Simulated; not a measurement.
# Y2AlN3: what a guessed cell relaxes into, part 2 of 2

Where does this trial cell of Y2AlN3 go when cell and atoms are let free?

DFT PBE, scalar-relativistic, plane waves, PAW. The steps go on from the part before.

## Step 4: Full relaxation

The end of the coarse run is made exact in the group found at a tolerance of 0.06 Å and reduced to its primitive cell.

input.yaml reads:

```yaml
crystal:
  lattice:
    - [-1.6954313369, 1.6954313369, 6.8873422112]
    - [1.6954313369, -1.6954313369, 6.8873422112]
    - [1.6954313369, 1.6954313369, -6.8873422112]
  atoms:
    - { symbol: "Y", position: [0.6579164915, 0.6579164915, 0.0] }
    - { symbol: "Y", position: [0.3420835085, 0.3420835085, 0.0] }
    - { symbol: Al, position: [0.0, 0.0, 0.0] }
    - { symbol: "N", position: [0.8493663583, 0.8493663583, 0.0] }
    - { symbol: "N", position: [0.5, 0.5, 0.0] }
    - { symbol: "N", position: [0.1506336417, 0.1506336417, 0.0] }
basis:
  ecutwfc: 420
kpoints:
  mp_grid: { grid: [14, 14, 14] }
hamiltonian:
  xc: pbe
scf:
  occupations: { method: gaussian, width: 0.02 }
output:
  forces: true
  stress: true
  eigenvalues: true
  write_density: true
  write_potential: true
  elf: true
  volumetric_format: npy
relax:
  adjacent_minimum: "off"
  f_tol: 0.01
  max_steps: 80
  cell: { stress_tol: 0.05 }
```

The run is started by

```sh
$ dft run input.yaml --threads 1 --pin off --max-ram 2560MiB --backend cpu --events-out ev --progress --plain --runs-dir out
```

The log of the run:

```text
Warning: RAYON_NUM_THREADS=1 ignored (pool sized by the plan → 1); use --threads N
basis.fft_grid_basis auto: the FFT boxes are laid along the combinations [[1, -1, 0], [0, 1, 0], [1, 0, 1]] of the cell's own vectors, 4.795, 7.293 and 3.391 Å long. The dense box has 36×50×24 points. Along the cell's own vectors, as sized, it would have 50×50×50, 2.89 times as many. Of the 16 symmetry operations that the crystal satisfies within crystal.symmetry.tolerance (time reversal apart; of a slab, those that keep its plane) the dense box along the cell's own vectors carries 16, and the one as laid loses 14 of those. basis.fft_grid_basis: typed keeps the cell's own vectors: state it where this run's energies or levels are differenced outside the engine with another run's, or held beside a run that keeps those vectors. Those combinations have planes normal to reciprocal vector 3, as the cell's own vectors have. Each planar average written beside output.write_density, output.write_potential has a row for each plane of the box: 24. The volumetric files lie along those combinations, not along the cell's own vectors: a cube or XSF file states them, and fields.json those of NumPy files.
Engine: dft, x86_64-unknown-linux-gnu
Pseudopotentials: kind: paw
Pseudopotential: Y, paw, valence charge 11, recommended cutoff 420 eV (normal), Y.paw
Pseudopotential: Al, paw, valence charge 3, recommended cutoff 420 eV (normal), Al.paw
Pseudopotential: N, paw, valence charge 5, recommended cutoff 420 eV (normal), N.paw
Functional definition: PBE
  parameter kappa = 0.804
  parameter beta = 0.06672455060314922
  exchange = pbe_x(kappa = kappa, mu = beta*pi^2/3)
  correlation = pbe_c(beta = beta)
Crystal: 6 atoms, lattice volume = 79.190 Å³
Basis set: ecut = 420 eV, 1567 PW (Γ), FFT grids on a1−a2, a2, a1+a3, exchange–correlation on 72×100×48 points (8 copies of the dense FFT grid, shifted against one another)
Bands: 26, of which v1, the nominal top of the filled ones, is band 20 counted from 1 (19 counted from 0)
Symmetry: 16 space group operations
Space group: I4/mmm (ITA 139), of the structure as read, at distance tolerance 4.3e-5 Å
k-points: 244 of 2744
Non-local potential: Y, projectors of the file, l = 0: 3, l = 1: 2, l = 2: 2, l = 3: 1
Non-local potential: Al, projectors of the file, l = 0: 2, l = 1: 2, l = 2: 1
Non-local potential: N, projectors of the file, l = 0: 2, l = 1: 2, l = 2: 1
PAW form: soft (Blöchl's): semilocal exchange-correlation on the pseudo side does not see the compensation charge
PAW one-centre angular grid: Y, 590 points (default); XC on 64 Gauss nodes
PAW one-centre angular grid: Al, 110 points (default); XC on 64 Gauss nodes
PAW one-centre angular grid: N, 110 points (default); XC on 64 Gauss nodes
Initial density: superposition of atomic densities (neutral atoms: chi_scale 0, normalization atom), corrected by the library's trained network
Initial wavefunctions: pseudopotential atomic-orbital guess
Functional: x = pbe(κ = 0.804, μ = 0.2195149727645171), c = pbe(β = 0.06672455060314922)
SCF iter   1: F=—  HF=-9394.404922 eV  |F-HF|=—  |Δ(HF+E_count)|=         —  Δρ=2.96e-3  dr2=4.80e-3  ethr=1.77e-3  ⟨swp⟩=6.3  Hψ=28478  notcnv=0  defer=1
preconditioner: auto → Resta (q_TF=auto, 2.435 Å⁻¹)  ε∞=3.9  [insulator: Δε(μ)=0.566 eV  Ē_g=14.664 eV  σ=0.020 eV  W_gap=1.00  n_scr=20 (ndim 8)  ℏωp=25.0 eV  f_vac=0.000  D(μ)=0.00/eV (n_scr^D=0)  ε∞_Penn≈3.9]
SCF iter   2: F=—  HF=-9394.402856 eV  |F-HF|=—  |Δ(HF+E_count)|=   2.07e-3  Δρ=1.57e-3  dr2=1.14e-3  ethr=1.20e-5  ⟨swp⟩=2.0  Hψ=12659  notcnv=0  defer=202
SCF iter   3: F=—  HF=-9394.402811 eV  |F-HF|=—  |Δ(HF+E_count)|=   4.51e-5  Δρ=5.46e-4  dr2=3.06e-4  ethr=2.85e-6  ⟨swp⟩=2.1  Hψ=8280  notcnv=0  defer=202
SCF iter   4: F=—  HF=-9394.402767 eV  |F-HF|=—  |Δ(HF+E_count)|=   4.40e-5  Δρ=1.36e-4  dr2=9.80e-6  ethr=7.64e-7  ⟨swp⟩=2.0  Hψ=8503  notcnv=0  defer=202
SCF iter   5: F=—  HF=-9394.402873 eV  |F-HF|=—  |Δ(HF+E_count)|=   1.06e-4  Δρ=4.54e-5  dr2=2.08e-6  ethr=2.45e-8  ⟨swp⟩=2.0  Hψ=10130  notcnv=0  defer=202
SCF iter   6: F=—  HF=-9394.402873 eV  |F-HF|=—  |Δ(HF+E_count)|=   2.99e-8  Δρ=2.28e-5  dr2=4.48e-7  ethr=5.21e-9  ⟨swp⟩=2.0  Hψ=8578  notcnv=0  defer=202
SCF iter   7: F=-9394.402873 eV  HF=-9394.402873 eV  |F-HF|=3.31e-9  |Δ(HF+E_count)|=   5.86e-8  Δρ=6.17e-6  dr2=2.70e-8  ethr=2.50e-10  ⟨swp⟩=11.4  Hψ=36999  notcnv=0
SCF 1 converged in 7 iterations: F = -9394.402873 eV  dr2 = 2.70e-8
relax step   1: F+E_penalty+E_count = -9394.40287329 eV  Δ(F+E_penalty+E_count) = +0.000e0 eV  max|allowed force component| = 4.081e-2 eV/Å  Δτ_max = 0.0000 Å  P = -0.100 GPa  Ω = 79.190 Å³  (7 SCF iters, dr2 threshold 1.00e-7 eV, accepted)
Crystal: 6 atoms, lattice volume = 78.960 Å³
Basis set: ecut = 420 eV, 1551 PW (Γ), FFT grids on a1−a2, a2, a1+a3, exchange–correlation on 72×100×48 points (8 copies of the dense FFT grid, shifted against one another)
Initial density: handed on by an earlier stage of this run
Initial wavefunctions: those handed on with the density
iter 1 solved again at ethr=6.46e-6 eV; its pass at ethr=3.10e-3 eV (dr2=2.58e-3 eV) is discarded
SCF iter   1: F=—  HF=-9394.403954 eV  |F-HF|=—  |Δ(HF+E_count)|=         —  Δρ=9.94e-4  dr2=2.66e-3  ethr=6.46e-6  ⟨swp⟩=2.0  Hψ=29849  notcnv=0
preconditioner: auto → Resta (q_TF=auto, 2.436 Å⁻¹)  ε∞=3.9  [insulator: Δε(μ)=0.525 eV  Ē_g=14.667 eV  σ=0.020 eV  W_gap=1.00  n_scr=20 (ndim 8)  ℏωp=25.1 eV  f_vac=0.000  D(μ)=0.00/eV (n_scr^D=0)  ε∞_Penn≈3.9]
SCF iter   2: F=—  HF=-9394.403437 eV  |F-HF|=—  |Δ(HF+E_count)|=   5.17e-4  Δρ=4.31e-4  dr2=2.31e-4  ethr=6.46e-6  ⟨swp⟩=2.0  Hψ=8278  notcnv=0
SCF iter   3: F=—  HF=-9394.403383 eV  |F-HF|=—  |Δ(HF+E_count)|=   5.41e-5  Δρ=2.16e-4  dr2=4.25e-5  ethr=5.77e-7  ⟨swp⟩=2.0  Hψ=8701  notcnv=0
SCF iter   4: F=—  HF=-9394.403479 eV  |F-HF|=—  |Δ(HF+E_count)|=   9.61e-5  Δρ=6.35e-5  dr2=2.63e-6  ethr=1.06e-7  ⟨swp⟩=2.0  Hψ=8567  notcnv=0
SCF iter   5: F=—  HF=-9394.403478 eV  |F-HF|=—  |Δ(HF+E_count)|=   2.11e-7  Δρ=2.45e-5  dr2=5.33e-7  ethr=6.57e-9  ⟨swp⟩=2.4  Hψ=10502  notcnv=0
SCF iter   6: F=-9394.403478 eV  HF=-9394.403478 eV  |F-HF|=1.06e-9  |Δ(HF+E_count)|=   8.46e-8  Δρ=7.07e-6  dr2=2.89e-8  ethr=2.60e-10  ⟨swp⟩=6.1  Hψ=37478  notcnv=0
SCF 2 converged in 6 iterations: F = -9394.403478 eV  dr2 = 2.89e-8
relax step   2: F+E_penalty+E_count = -9394.40347837 eV  Δ(F+E_penalty+E_count) = -6.051e-4 eV  max|allowed force component| = 2.870e-2 eV/Å  Δτ_max = 0.0062 Å  P = +0.219 GPa  Ω = 78.960 Å³  energy of the carried Pulay correction = +4.930e-4 eV  (6 SCF iters, dr2 threshold 1.04e-7 eV, accepted)
Crystal: 6 atoms, lattice volume = 79.066 Å³
iter 1 solved again at ethr=8.72e-7 eV; its pass at ethr=3.10e-3 eV (dr2=3.49e-4 eV) is discarded
SCF iter   1: F=—  HF=-9394.403377 eV  |F-HF|=—  |Δ(HF+E_count)|=         —  Δρ=3.79e-4  dr2=3.56e-4  ethr=8.72e-7  ⟨swp⟩=1.5  Hψ=29645  notcnv=0
preconditioner: auto → Resta (q_TF=auto, 2.435 Å⁻¹)  ε∞=3.9  [insulator: Δε(μ)=0.542 eV  Ē_g=14.666 eV  σ=0.020 eV  W_gap=1.00  n_scr=20 (ndim 8)  ℏωp=25.1 eV  f_vac=0.000  D(μ)=0.00/eV (n_scr^D=0)  ε∞_Penn≈3.9]
SCF iter   2: F=—  HF=-9394.403307 eV  |F-HF|=—  |Δ(HF+E_count)|=   6.91e-5  Δρ=1.63e-4  dr2=3.01e-5  ethr=8.72e-7  ⟨swp⟩=2.0  Hψ=8181  notcnv=0
SCF iter   3: F=—  HF=-9394.403401 eV  |F-HF|=—  |Δ(HF+E_count)|=   9.32e-5  Δρ=7.61e-5  dr2=5.36e-6  ethr=7.53e-8  ⟨swp⟩=2.0  Hψ=8747  notcnv=0
SCF iter   4: F=—  HF=-9394.403400 eV  |F-HF|=—  |Δ(HF+E_count)|=   9.81e-7  Δρ=2.32e-5  dr2=3.14e-7  ethr=1.34e-8  ⟨swp⟩=2.0  Hψ=8249  notcnv=0
SCF iter   5: F=-9394.403400 eV  HF=-9394.403400 eV  |F-HF|=2.83e-8  |Δ(HF+E_count)|=   3.02e-8  Δρ=6.90e-6  dr2=4.37e-8  ethr=6.05e-10  ⟨swp⟩=8.2  Hψ=38855  notcnv=0
SCF 3 converged in 5 iterations: F = -9394.403400 eV  dr2 = 4.37e-8
relax step   3: F+E_penalty+E_count = -9394.40339966 eV  Δ(F+E_penalty+E_count) = +7.871e-5 eV  max|allowed force component| = 1.348e-2 eV/Å  Δτ_max = 0.0024 Å  P = +0.056 GPa  Ω = 79.066 Å³  energy of the carried Pulay correction = +2.660e-4 eV  (5 SCF iters, dr2 threshold 2.42e-7 eV, accepted)
[... 8 lines left out ...]
relax step   4: F+E_penalty+E_count = -9394.40338632 eV  Δ(F+E_penalty+E_count) = +1.334e-5 eV  max|allowed force component| = 8.818e-3 eV/Å  Δτ_max = 0.0005 Å  P = +0.022 GPa  Ω = 79.081 Å³  energy of the carried Pulay correction = +2.344e-4 eV  (4 SCF iters, dr2 threshold 5.56e-8 eV, accepted)
[... 10 lines left out ...]
relax step   5: F+E_penalty+E_count = -9394.40335099 eV  Δ(F+E_penalty+E_count) = +3.533e-5 eV  max|allowed force component| = 1.266e-2 eV/Å  Δτ_max = 0.0011 Å  P = -0.065 GPa  Ω = 79.103 Å³  energy of the carried Pulay correction = +1.866e-4 eV  (6 SCF iters, dr2 threshold 2.59e-8 eV, accepted)
[... 9 lines left out ...]
relax step   6: F+E_penalty+E_count = -9394.40341746 eV  Δ(F+E_penalty+E_count) = -6.647e-5 eV  max|allowed force component| = 1.457e-4 eV/Å  Δτ_max = 0.0004 Å  P = +0.003 GPa  Ω = 79.077 Å³  energy of the carried Pulay correction = +2.422e-4 eV  (5 SCF iters, dr2 threshold 2.32e-8 eV, accepted)
Initial wavefunctions: pseudopotential atomic-orbital guess (no wavefunctions were taken with the density)
iter 1 solved again at ethr=6.39e-8 eV; its pass at ethr=3.10e-3 eV (dr2=2.56e-5 eV) is discarded
SCF iter   1: F=—  HF=-9394.403076 eV  |F-HF|=—  |Δ(HF+E_count)|=         —  Δρ=9.32e-6  dr2=2.63e-8  ethr=6.39e-8  ⟨swp⟩=3.0  Hψ=46466  notcnv=0
preconditioner: auto → Resta (q_TF=auto, 2.435 Å⁻¹)  ε∞=3.9  [insulator: Δε(μ)=0.542 eV  Ē_g=14.664 eV  σ=0.020 eV  W_gap=1.00  n_scr=20 (ndim 8)  ℏωp=25.1 eV  f_vac=0.000  D(μ)=0.00/eV (n_scr^D=0)  ε∞_Penn≈3.9]
SCF iter   2: F=—  HF=-9394.403174 eV  |F-HF|=—  |Δ(HF+E_count)|=   9.85e-5  Δρ=4.91e-6  dr2=1.39e-8  ethr=6.57e-11  ⟨swp⟩=3.2  Hψ=12871  notcnv=0
SCF iter   3: F=—  HF=-9394.403174 eV  |F-HF|=—  |Δ(HF+E_count)|=  9.24e-10  Δρ=2.91e-6  dr2=2.29e-9  ethr=3.46e-11  ⟨swp⟩=2.0  Hψ=7895  notcnv=0
SCF iter   4: F=—  HF=-9394.403174 eV  |F-HF|=—  |Δ(HF+E_count)|=   2.73e-9  Δρ=8.16e-7  dr2=4.15e-10  ethr=5.73e-12  ⟨swp⟩=2.0  Hψ=8751  notcnv=0
SCF iter   5: F=-9394.403174 eV  HF=-9394.403174 eV  |F-HF|=2.36e-11  |Δ(HF+E_count)|=  5.28e-11  Δρ=2.64e-7  dr2=5.44e-11  ethr=1.00e-12  ⟨swp⟩=4.0  Hψ=30367  notcnv=0
SCF 7 converged in 5 iterations: F = -9394.403174 eV  dr2 = 5.44e-11
relax step   7: F+E_penalty+E_count = -9394.40317406 eV  Δ(F+E_penalty+E_count) = +2.434e-4 eV  max|allowed force component| = 1.905e-4 eV/Å  Δτ_max = 0.0000 Å  P = -0.003 GPa  Ω = 79.077 Å³  stress off target by 4.11e-3 GPa  SCF on the basis re-selected at this cell (its energy is not comparable with the rows above)  (5 SCF iters)
basis re-selected at this cell: Δ(F+E_penalty+E_count) = +2.434e-4 eV, ΔP = -0.005 GPa vs the last step (what re-selecting the basis moved, of the pressure what is left beyond the Pulay correction that the steps carried, after the strain that the cell walked since its last selection, with what the two solves' SCF thresholds leave and, on support functions, any second-order correction that the steps lacked; it is no measure of the basis error at this ecutwfc). This SCF's stress stands 4.11e-3 GPa from its target on what of the cell is left free (relax.cell.stress_tol is 5.00e-2 GPa) and its largest allowed force component is 1.91e-4 eV/Å (relax.f_tol is 1.00e-2 eV/Å): within both
SCF converged after 5 iterations
Free energy (F): -9394.403174 eV
Harris-Foulkes:  -9394.403174 eV  (|F-HF|=2.36e-11)
Internal energy: -9394.403174 eV  (E = F + TS)
E sigma→0 (E₀):  -9394.403174 eV
Fermi energy:    11.396537 eV
--- Per-component energies (eV) ---
  E_band       = -82.998678
  E_kinetic    = 1032.146497
  E_local      = -1566.465783  (includes V_loc(G=0)·N_el)
  E_nonlocal   = 243.797058
  E_hartree    = 518.822496
  E_xc         = -572.606175
  E_vxc        = -664.290773  (∫ρ·V_xc dr)
  E_paw        = -6498.313385  (= ΣΔE_a)
  E_vpaw       = -165.831028  (= ΣTr[D̂ρ^β])
  E_aug_tail   = 0.000284  (compensation charges beyond the density's cutoff)
  E_ewald      = -2551.784166
  E_smearing   = -0.000000  (= −TS)
  E_closure    = 0.000000  (closes the sum)
  Σ components = -9394.403174   (vs F -9394.403174, Δ=0.00e0)
--- Forces (eV/Å), atoms counted from 1 ---
  atom   1  Y      0.00000000     0.00000000     0.00019051
  atom   2  Y      0.00000000     0.00000000    -0.00019051
  atom   3  Al    -0.00000000     0.00000000    -0.00000000
  atom   4  N     -0.00000000     0.00000000    -0.00005204
  atom   5  N     -0.00000000    -0.00000000     0.00000000
  atom   6  N     -0.00000000    -0.00000000     0.00005204
  max |Σ_I F_I| component: 2.55e-18 eV/Å
--- Stress (GPa, compression-positive) ---
       -0.004114       0.000000       0.000000
        0.000000      -0.004114       0.000000
       -0.000000      -0.000000      -0.000155
  P = ⅓ Tr σ = -0.0028 GPa (-0.028 kbar)
--- Band table (eV; the first three rows and the last of 244) ---
  k-point 0: bands = ["-29.5018", "-29.4259", "-10.1254", "-9.5566", "-9.4210", "-9.4210", "-9.2828", "-9.2828", "-2.6255", "-1.7721", "-0.9509", "7.3361", "7.5963", "9.2793", "9.2793", "10.6873", "10.6873", "10.9610", "11.1252", "11.1252", "11.8322", "12.8041", "13.2813", "15.0915", "15.0915", "16.8485"]
  k-point 1: bands = ["-29.4948", "-29.4225", "-10.1110", "-9.6046", "-9.4502", "-9.4142", "-9.3420", "-9.3071", "-2.5063", "-1.6617", "-0.9010", "7.0742", "7.6050", "9.0556", "9.4570", "10.2025", "10.3676", "10.4826", "10.8915", "11.0003", "12.3934", "13.2578", "13.6270", "14.8629", "15.3632", "17.0842"]
  k-point 2: bands = ["-29.4752", "-29.4130", "-10.0737", "-9.7038", "-9.5314", "-9.4844", "-9.4160", "-9.3747", "-2.2090", "-1.4027", "-0.7833", "6.6129", "7.6340", "8.5562", "9.1292", "9.3004", "9.9776", "9.9842", "10.7226", "10.7915", "13.4117", "14.2834", "14.3136", "14.3863", "16.0513", "17.1347"]
  k-point 243: bands = ["-29.4997", "-29.4280", "-9.9567", "-9.7525", "-9.4257", "-9.4257", "-9.2779", "-9.2779", "-2.1357", "-1.9871", "-1.2979", "8.0401", "8.0912", "9.1773", "9.3386", "9.3386", "10.6968", "10.6968", "10.8729", "10.8729", "11.6674", "13.1309", "13.9121", "16.1840", "16.1840", "16.2943"]
--- Relaxed structure (6 steps of the walk, 6 accepted, 1 SCFs on fresh bases) ---
  F+E_penalty+E_count = -9394.40317406 eV   max|allowed force component| = 1.905e-4 eV/Å   (the final SCF, on the basis selected at the relaxed cell)
  cell:  # Å, volume = 79.0773 Å³
    - [-1.6947432010385308, 1.6947432010385308, 6.883101309421845]
    - [1.6947432010385308, -1.6947432010385308, 6.883101309421845]
    - [1.6947432010385308, 1.6947432010385308, -6.883101309421845]
  atoms:
    - { symbol: Y, position: [0.6582241802250363, 0.6582241802250363, 9.517706081992173e-36] }
    - { symbol: Y, position: [0.34177581977496335, 0.34177581977496335, 7.226937787171314e-36] }
    - { symbol: Al, position: [-4.215449778147549e-36, 1.3959055186409646e-36, -2.8195442595065844e-36] }
    - { symbol: N, position: [0.8489835662083359, 0.8489835662083359, 1.5697779980633002e-35] }
    - { symbol: N, position: [0.49999999999999994, 0.49999999999999994, 1.6608821562152515e-36] }
    - { symbol: N, position: [0.1510164337916639, 0.1510164337916639, 6.094310333417683e-36] }
```

It took 1.7 min on 1 thread of Intel Xeon 6975P-C (Granite Rapids), shared host; peak memory 0.7 GiB.

Relaxation path:

| step | E - E(step 1) (eV/cell) | largest force component (eV/Å) | pressure (GPa) | volume (Å³) |
| --- | --- | --- | --- | --- |
| 1 | 0.0000 | 0.0408 | -0.10 | 79.19 |
| 2 | -0.0006 | 0.0287 | 0.22 | 78.96 |
| 3 | -0.0005 | 0.0135 | 0.06 | 79.07 |
| 4 | -0.0005 | 0.0088 | 0.02 | 79.08 |
| 5 | -0.0005 | 0.0127 | -0.06 | 79.10 |
| 6 | -0.0005 | 0.0001 | 0.00 | 79.08 |
| 7 | -0.0003 | 0.0002 | 0.00 | 79.08 |

Step 1 is the start. Step 7 repeats the geometry before it on a plane-wave basis chosen anew for that cell, so its energy need not be comparable with the rows above.

Lengths and angles in the start's conventional setting:

|  | before | after | change |
| --- | --- | --- | --- |
| a (Å) | 3.391 | 3.389 | 0.0 % |
| b (Å) | 3.391 | 3.389 | 0.0 % |
| c (Å) | 13.775 | 13.766 | -0.1 % |
| volume (Å³/atom) | 13.20 | 13.18 | -0.1 % |
| shortest distance (Å) | 2.075 | 2.079 | +0.2 % |
| space group (0.01 Å) | I4/mmm | I4/mmm | same |

Forces and stress were held to the start's 16 operations: a distortion of lower symmetry was not tested.

Axes a, b and c in the maps are those of this run's conventional cell (a, b, c = 3.389, 3.389, 13.766 Å).

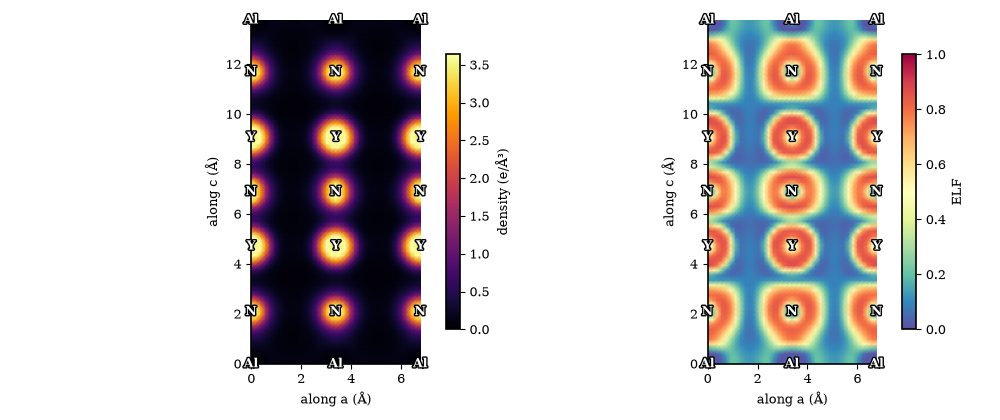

Density (left) and ELF (right) in a lattice plane of the grid's cell (edges 3.39 and 13.77 Å, at 0.000 of the third edge), which holds Y and Al and N. Only atoms in the plane are labelled. Both are smooth fields of the valence electrons: close to the nuclei they are not physical.

The highest ELF values outside the cores: 0.87 in the shell around N, 0.6 Å from N.

## Step 5: What came out

The summary covers parts 1 to 2. Changes of volume or cell count from the first structure of part 1.

| quantity | value |
| --- | --- |
| symmetry at the end (tolerance 0.02 Å) | space group I4/mmm (No. 139) |
| conventional cell | a = 3.389 Å, b = 3.389 Å, c = 13.766 Å, α = 90.00°, β = 90.00°, γ = 90.00° |
| volume | 13.18 Å³/atom |
| energy over the elements (uncorrected; H, N, O, F and Cl as molecules) | -1.25 eV/atom |
| gap on the mesh | 0.54 eV |

What this shows: The space group I4/mmm (No. 139) is kept, and the volume per atom shrinks by 15.9 % from the first guess. It lies below the elements, which doesn't yet make it stable: competing phases were not computed in this session. No finished test with a distortion of lower symmetry is shown, so the end may be a saddle point.
